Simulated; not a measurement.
# Phonon branches of LuAs

LuAs, cubic, space group Fm3̄m (No. 225), with a = 5.537 Å. Frequencies computed with PBEsol+D3(BJ) by linear response on a 4 × 4 × 4 mesh of wavevectors (a plane-wave cutoff of 420 eV and 12 × 12 × 12 k-points), at the computed lattice constants. Acoustic and optical branches have colours of their own. The density of states beside it is slightly smoothed.

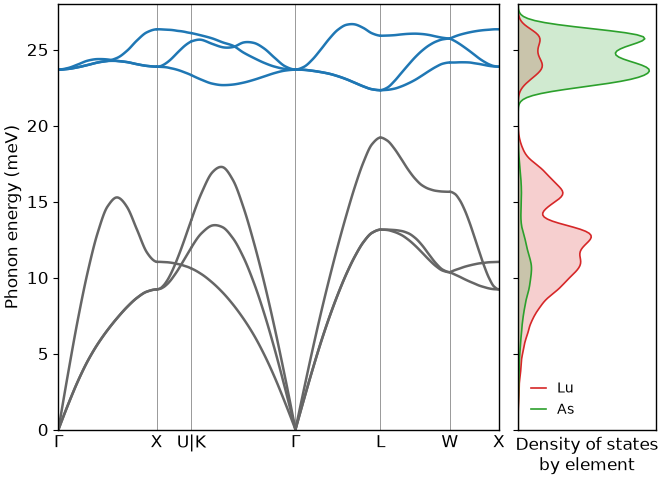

On the lines shown the spectrum ends at 26.7 meV, between L and Γ, about 30 % of the way from L. A gap from 19.2 to 22.3 meV parts the acoustic from the optical branches. Under the gap Lu carries about 85 % of the kinetic energy, over it As carries about 85 %. Half of the modes lie below 19.2 meV. The slopes of the acoustic branches next to Γ give speeds of sound towards X of 2.2 km/s for the two transverse waves and 5.0 km/s for the longitudinal one. At 300 K the thermal energy kT corresponds to 25.9 meV; the harmonic heat capacity then reaches 95 % of the classical 3R per mole of atoms. The zero-point energy comes to 27.3 meV per atom.

Run time: 14 min on 4 threads of AMD EPYC 7R43 (Zen 3), shared host (DFPT phonons, PBEsol+D3(BJ), LuAs, 2 atoms, k-mesh 12×12×12, cutoff 420 eV, q-mesh 4×4×4).
